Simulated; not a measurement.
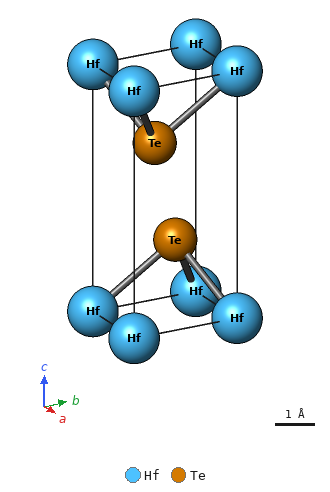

**Figure 1.** The structure as given in the input (ball-and-stick view of the cell of the calculation, seen slightly off an axis). Near neighbours in the crystal (not all of them lie inside the picture): Hf has 6 Te at 2.87 Å; Te has 3 Hf at 2.87 Å.

HfTe$_{2}$: single-point calculation

- system: HfTe$_{2}$ (P-3m1, 3 atoms in the cell)
- method: DFT, PBE, dispersion d3bj, plane waves, PAW, no spin polarisation

The structure derives from a Materials Project entry.

### Output
```
scf.n_extra_bands = 7 over 29 filled bands (N_el = 58.0): the run solves 36 bands
Engine: dft, x86_64-unknown-linux-gnu
Pseudopotentials: kind: paw
Pseudopotential: Hf, paw, valence charge 26, recommended cutoff 420 eV (normal), Hf.paw
Pseudopotential: Te, paw, valence charge 16, recommended cutoff 420 eV (normal), Te.paw
Functional definition: PBE
  parameter kappa = 0.804
  parameter beta = 0.06672455060314922
  exchange = pbe_x(kappa = kappa, mu = beta*pi^2/3)
  correlation = pbe_c(beta = beta)
Crystal: 3 atoms, lattice volume = 86.064 Å³
Basis set: ecut = 420 eV, 1691 PW (Γ), exchange–correlation on 54×54×90 points (8 copies of the dense FFT grid, shifted against one another)
Bands: 36, of which v1, the nominal top of the filled ones, is band 29 counted from 1 (28 counted from 0)
Symmetry: 12 space group operations
Space group: P-3m1 (ITA 164), of the structure as read, at distance tolerance 4.4e-5 Å
k-points: 24 of 144
Non-local potential: Hf, projectors of the file, l = 0: 3, l = 1: 2, l = 2: 2, l = 3: 3
Non-local potential: Te, projectors of the file, l = 0: 2, l = 1: 2, l = 2: 2, l = 3: 2
PAW form: soft (Blöchl's): semilocal exchange-correlation on the pseudo side does not see the compensation charge
PAW one-centre angular grid: Hf, 590 points (default); XC on 64 Gauss nodes
PAW one-centre angular grid: Te, 590 points (default); XC on 64 Gauss nodes
Initial density: superposition of atomic densities (neutral atoms: chi_scale 0, normalization atom), corrected by the library's trained network
Initial wavefunctions: pseudopotential atomic-orbital guess
Functional: x = pbe(κ = 0.804, μ = 0.2195149727645171), c = pbe(β = 0.06672455060314922)
SCF iter   1: F=—  HF=-29685.067962 eV  |F-HF|=—  |Δ(HF+E_count)|=         —  Δρ=1.48e-3  dr2=2.85e-3  ethr=1.77e-3  ⟨swp⟩=6.0  Hψ=3346  notcnv=0
preconditioner: auto → LDOS  [metal: Δε(μ)=0.134 eV  Ē_g=11.989 eV  σ=0.150 eV  W_gap=0.21  n_scr=22 (ndim 8)  ℏωp=21.9 eV  f_vac=0.026  D(μ)=0.99/eV (n_scr^D=2)  β→1.0]
SCF iter   2: F=—  HF=-29685.068152 eV  |F-HF|=—  |Δ(HF+E_count)|=   1.90e-4  Δρ=7.31e-4  dr2=9.45e-4  ethr=4.92e-6  ⟨swp⟩=2.3  Hψ=1742  notcnv=0
SCF iter   3: F=—  HF=-29685.067899 eV  |F-HF|=—  |Δ(HF+E_count)|=   2.53e-4  Δρ=3.45e-4  dr2=2.08e-4  ethr=1.63e-6  ⟨swp⟩=2.0  Hψ=1540  notcnv=0
SCF iter   4: F=—  HF=-29685.067846 eV  |F-HF|=—  |Δ(HF+E_count)|=   5.28e-5  Δρ=7.58e-5  dr2=6.49e-6  ethr=3.58e-7  ⟨swp⟩=2.0  Hψ=1533  notcnv=0
SCF iter   5: F=—  HF=-29685.067852 eV  |F-HF|=—  |Δ(HF+E_count)|=   6.22e-6  Δρ=1.79e-5  dr2=3.21e-7  ethr=1.12e-8  ⟨swp⟩=2.0  Hψ=1535  notcnv=0
SCF iter   6: F=-29685.067852 eV  HF=-29685.067852 eV  |F-HF|=8.06e-8  |Δ(HF+E_count)|=   7.12e-8  Δρ=6.78e-6  dr2=9.41e-8  ethr=1.72e-10  ⟨swp⟩=10.8  Hψ=7318  notcnv=0
SCF 1 converged in 6 iterations: F = -29685.067852 eV  dr2 = 9.41e-8
  greatest PAW one-centre occupation: 0.998 electrons in one spin orbital (limit 2), on the Hf atom at site 0 (counted from 0), in its partial waves of l = 3
```

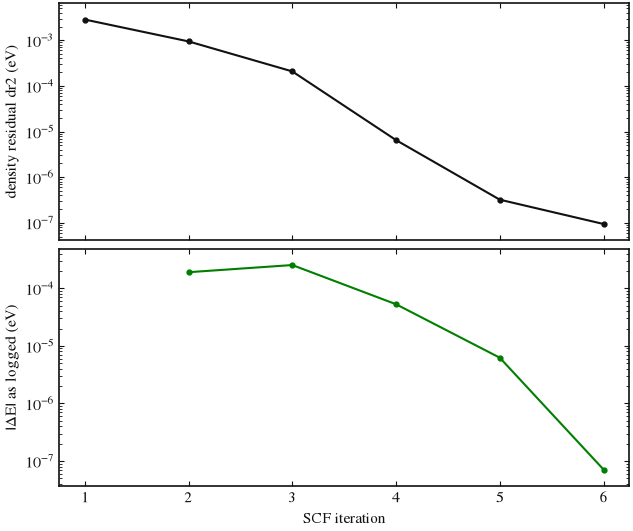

**Figure 2.** Convergence of the self-consistent field: density residual dr2 and size of the energy change against the SCF iteration. The residual falls at every step.

```
NSCF: frozen V_eff on 129 k-points
NSCF: frozen V_eff on 62 k-points
SCF converged after 6 iterations
Free energy (F): -29685.067852 eV
Harris-Foulkes:  -29685.067852 eV  (|F-HF|=8.06e-8)
Internal energy: -29684.995588 eV  (E = F + TS)
E sigma→0 (E₀):  -29685.031720 eV
Entropy (-TS):   -0.072264 eV (-24.088 meV/atom)
Fermi energy:    12.052209 eV
--- Per-component energies (eV) ---
  E_band       = -595.247593
  E_kinetic    = 783.631599
  E_local      = -9452.870747  (includes V_loc(G=0)·N_el)
  E_nonlocal   = -1864.461026
  E_hartree    = 4874.134895
  E_xc         = -548.612033
  E_vxc        = -474.611508  (∫ρ·V_xc dr)
  E_paw        = -16251.767231  (= ΣΔE_a)
  E_vpaw       = 664.774478  (= ΣTr[D̂ρ^β])
  E_aug_tail   = -0.000382  (compensation charges beyond the density's cutoff)
  E_ewald      = -7223.681194
  E_disp       = -1.369469  (pairwise vdW)
  E_smearing   = -0.072264  (= −TS)
  E_closure    = 0.000000  (closes the sum)
  Σ components = -29685.067852   (vs F -29685.067852, Δ=0.00e0)
--- Forces (eV/Å), atoms counted from 1 ---
  atom   1  Hf     0.00000000    -0.00000000     0.00000000
  atom   2  Te    -0.00000000     0.00000000     0.00083654
  atom   3  Te    -0.00000000    -0.00000000    -0.00083654
  max |Σ_I F_I| component: 2.31e-18 eV/Å
--- Stress (GPa, compression-positive) ---
        0.000931       0.000000      -0.000000
       -0.000000       0.000931      -0.000000
       -0.000000      -0.000000       0.005437
  P = ⅓ Tr σ = 0.0024 GPa (0.024 kbar)
--- Band table (eV; the first three rows and the last of 24) ---
  k-point 0: bands = ["-50.6091", "-24.3946", "-24.3946", "-24.3941", "-24.3941", "-24.3774", "-24.3774", "-24.3774", "-24.3773", "-24.3773", "-24.3760", "-19.2444", "-19.2302", "-19.2302", "-0.6067", "-0.5816", "-0.5800", "-0.5689", "-0.5689", "-0.5636", "-0.5636", "-0.3638", "1.2911", "6.5118", "10.0894", "10.0894", "12.3963", "12.6906", "12.6906", "12.8066", "13.1454", "13.1454", "15.8875", "15.8875", "16.5614", "16.7742"]
  k-point 1: bands = ["-50.6091", "-24.3971", "-24.3971", "-24.3916", "-24.3916", "-24.3779", "-24.3779", "-24.3772", "-24.3768", "-24.3768", "-24.3762", "-19.2444", "-19.2302", "-19.2302", "-0.6094", "-0.5833", "-0.5800", "-0.5690", "-0.5690", "-0.5636", "-0.5636", "-0.1903", "0.9682", "7.1544", "10.1390", "10.1390", "10.8397", "12.5026", "12.5026", "13.1289", "13.1289", "13.4271", "16.2267", "16.2267", "16.7659", "17.7662"]
  k-point 2: bands = ["-50.6091", "-24.3982", "-24.3982", "-24.3904", "-24.3904", "-24.3782", "-24.3782", "-24.3768", "-24.3767", "-24.3767", "-24.3767", "-19.2444", "-19.2302", "-19.2302", "-0.6110", "-0.5839", "-0.5800", "-0.5690", "-0.5690", "-0.5636", "-0.5636", "0.1588", "0.4848", "8.3360", "9.2824", "10.1933", "10.1933", "12.3285", "12.3285", "13.1111", "13.1111", "13.5754", "16.5978", "16.5978", "17.0577", "18.7005"]
  k-point 23: bands = ["-50.6067", "-24.3995", "-24.3944", "-24.3944", "-24.3892", "-24.3762", "-24.3761", "-24.3761", "-24.3750", "-24.3725", "-24.3725", "-19.2916", "-19.2916", "-19.2147", "-0.5928", "-0.5904", "-0.5751", "-0.5751", "-0.5689", "-0.5689", "-0.5624", "1.5456", "1.5456", "7.9951", "7.9951", "8.0017", "8.8884", "10.1110", "10.1110", "13.8216", "13.8216", "13.8956", "16.8369", "16.8369", "18.4505", "18.4637"]
--- Löwdin populations: 3 sites ---
  site symbol       q [e]
     0     Hf     25.6610
     1     Te     16.0896
     2     Te     16.0896
  spilling = 0.002754 (of n_electrons = 58.000000)
--- Bader charges: 3 sites ---
  site symbol  charge [e]  shift [e]
     0     Hf      1.6262     0.0005
     1     Te     -0.8131     0.0002
     2     Te     -0.8131     0.0002
  estimated error of the sums over rays = 8.5e-4 e
```

### File bader_charges.tsv
```
# site	symbol	x_ang	y_ang	z_ang	partial_charge_e	electrons	volume_ang3	relative_density_drop	shared_charge_e	partial_wave_shift_e
# quadrature_error_electrons = 8.5e-4
0	Hf	0.0000	0.0000	0.0000	1.62625	70.37375	15.39	-	1.62625	0.00047
1	Te	0.0000	2.2432	1.7936	-0.81314	52.81314	35.33	-	-0.81314	0.00024
2	Te	1.9427	1.1216	4.7896	-0.81310	52.81310	35.33	-	-0.81310	0.00024
```

This output came from the following input.

### Input
```yaml
crystal:
  lattice:
    - [3.8853069875, 0.0, 0.0]
    - [-1.9426534938, 3.3647745526, 0.0]
    - [0.0, 0.0, 6.5832458684]
  atoms:
    - { symbol: Hf, position: [0.0, 0.0, 0.0] }
    - { symbol: Te, position: [0.3333333333, 0.6666666667, 0.2724535241] }
    - { symbol: Te, position: [0.6666666667, 0.3333333333, 0.7275464759] }
basis:
  ecutwfc: 420
kpoints:
  mp_grid: { grid: [6, 6, 4] }
  band_path:
    path:
      - [[0.0, 0.0, 0.0], [0.5, 0.0, 0.0], [0.33333333, 0.33333333, 0.0], [0.0, 0.0, 0.0], [0.0, 0.0, 0.5], [0.5, 0.0, 0.5], [0.33333333, 0.33333333, 0.5], [0.0, 0.0, 0.5]]
      - [[0.5, 0.0, 0.5], [0.5, 0.0, 0.0]]
      - [[0.33333333, 0.33333333, 0.5], [0.33333333, 0.33333333, 0.0]]
    npoints: 14
hamiltonian:
  xc: pbe
  dispersion: d3bj
scf:
  occupations: { method: fermi_dirac, width: 0.15 }
  n_extra_bands: 7
output:
  forces: true
  stress: true
  eigenvalues: true
  populations: true
  dos: { projected: true, de: 0.02, nscf_kmesh: { grid: [9, 9, 6] } }
  bader: true
  write_density: true
  write_potential: true
  elf: true
  volumetric_format: npy
```

Launched with:
```bash
dft run input.yaml --threads 1 --pin off --max-ram 2560MiB --backend cpu --events-out ev --progress --plain --runs-dir out
```

### Key numbers

```json
{"quantity": "outcome", "value": "converged"}
{"quantity": "space group (tolerance 0.01 Å)", "value": "P-3m1 (164)"}
{"quantity": "electrons treated", "value": "58"}
{"quantity": "free energy", "value": "−29685.0679 eV"}
{"quantity": "Fermi energy", "value": "12.052 eV"}
{"quantity": "gap on the k-point mesh", "value": "none (metallic)"}
{"quantity": "pressure", "value": "0.00 GPa"}
{"quantity": "largest force (length of the vector)", "value": "0.001 eV/Å"}
{"quantity": "hardware", "value": "1 thread of Intel Xeon (Sapphire Rapids), 128 GiB of memory available, shared host"}
{"quantity": "wall time", "value": "34 s"}
{"quantity": "peak memory", "value": "0.61 GiB"}
```

These settings are looser than, or depart from, a standard set-up, so the numbers are not reference values for this system. Results for this metal are sensitive to the k-point mesh. Spin–orbit coupling is left out, which matters for Hf.
